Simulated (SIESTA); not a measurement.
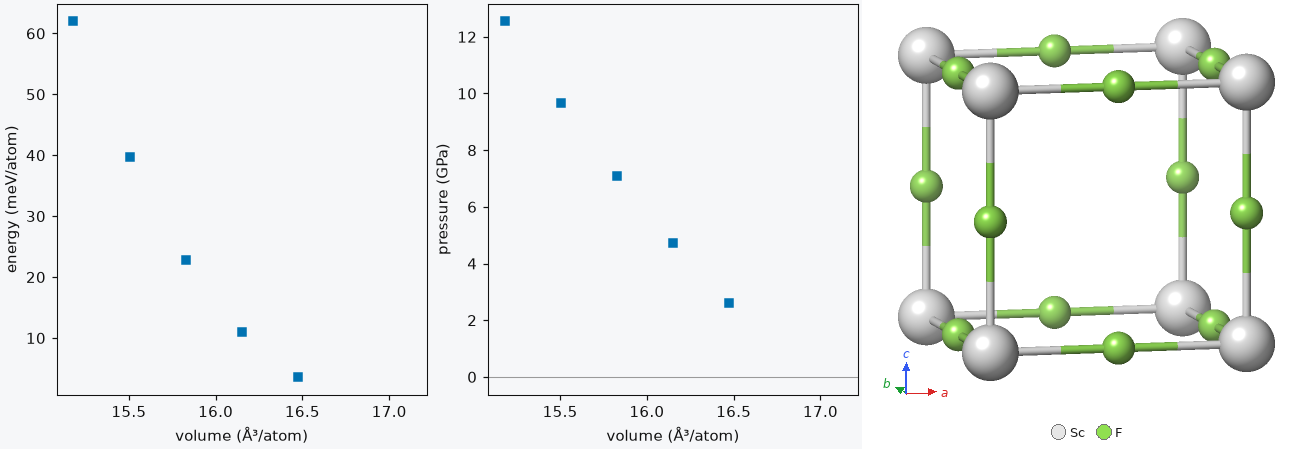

Plotted: energy and pressure against volume for ScF₃, space group Pm-3m (No. 221). The conventional cell is drawn beside the plot.

Cell as given: a = 4.012 Å, b = 4.012 Å, c = 4.012 Å, α = 90.00°, β = 90.00°, γ = 90.00°; 4 atoms.

Calculation (SIESTA 5.4.2): DFT in numerical atomic orbitals with pseudopotentials, no spin polarisation; energies at scaled volumes of the given cell, shape and fractions fixed, counted from the fit's minimum, third-order Birch-Murnaghan fit. Level: PBE.

| setting | value |
| --- | --- |
| k mesh | 7×7×7 |
| occupations | Fermi–Dirac |
| smearing width | 0.05 eV |
| potentials | SG15 1.2 NC or PseudoDojo by element |
| program settings | basis DZP, mesh cutoff 800 Ry |

The points at volume 16.80 Å³/atom and 17.12 Å³/atom are left out of the plot. What values does the calculation give there?

```tsv
volume (Å³/atom)	energy (meV/atom)	pressure (GPa)
16.80	0.33	0.72
17.12	0.58	-0.97
```

Run time: the PBE equation of state behind this (4 atoms in its input) took 5.1 min of wall time on one thread of Arm Neoverse V1. The host was shared with other jobs.
